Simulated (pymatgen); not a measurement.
# X-ray and neutron powder patterns of Sr₃Co₂Cl₂O₅

Sr₃Co₂Cl₂O₅ in the tetragonal space group I4/mmm, a = 3.914 Å and c = 24.010 Å. Both patterns were computed from this one structure by kinematic theory, for Ag Kα radiation (0.5609 Å) and neutrons of 2.0775 Å (nuclear scattering alone). The axis d doesn’t depend on the wavelength, so lines of the same planes stand at the same place.

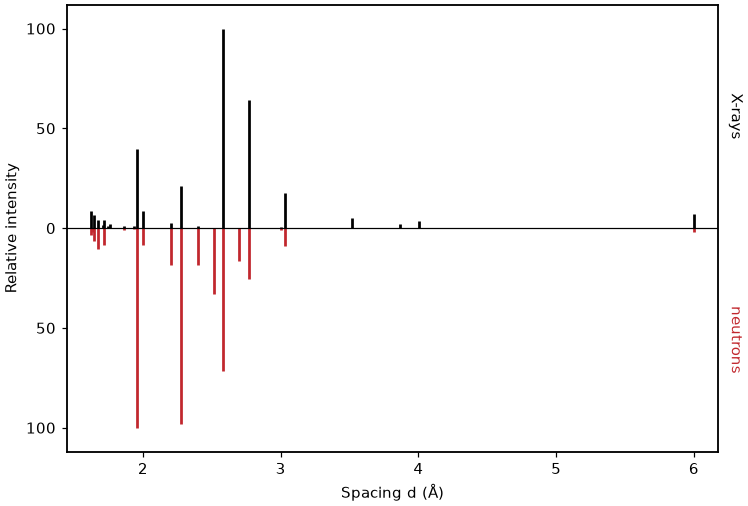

In the range that both cover, (107) (d = 2.580 Å) is the strongest line with X-rays and (200) (d = 1.957 Å) with neutrons. (116) goes from 21 % with X-rays to 98 % with neutrons. (110) goes from 64 % with X-rays to 26 % with neutrons. X-rays scatter from electrons, so Sr with 38 of them outweighs O with 8, and the atoms' scattering falls off towards small d. Neutrons scatter from nuclei, without such a fall-off, and with scattering lengths that have nothing to do with the number of electrons: 7.0 fm for Sr, 2.5 fm for Co, 9.6 fm for Cl and 5.8 fm for O. The X-ray pattern was computed with B factors of 0.7 to 1.3 Å², the neutron pattern with the atoms at rest. Both patterns are scaled to their strongest line in the range shown; lines under about 0.5 % are missing.

What the underlying runs cost (pymatgen, Sr3Co2Cl2O5), all on 1 thread of Arm Neoverse V2, shared host:

| run | wall time |
| --- | --- |
| X-ray powder pattern | 1.3 s |
| neutron powder pattern | 1.3 s |
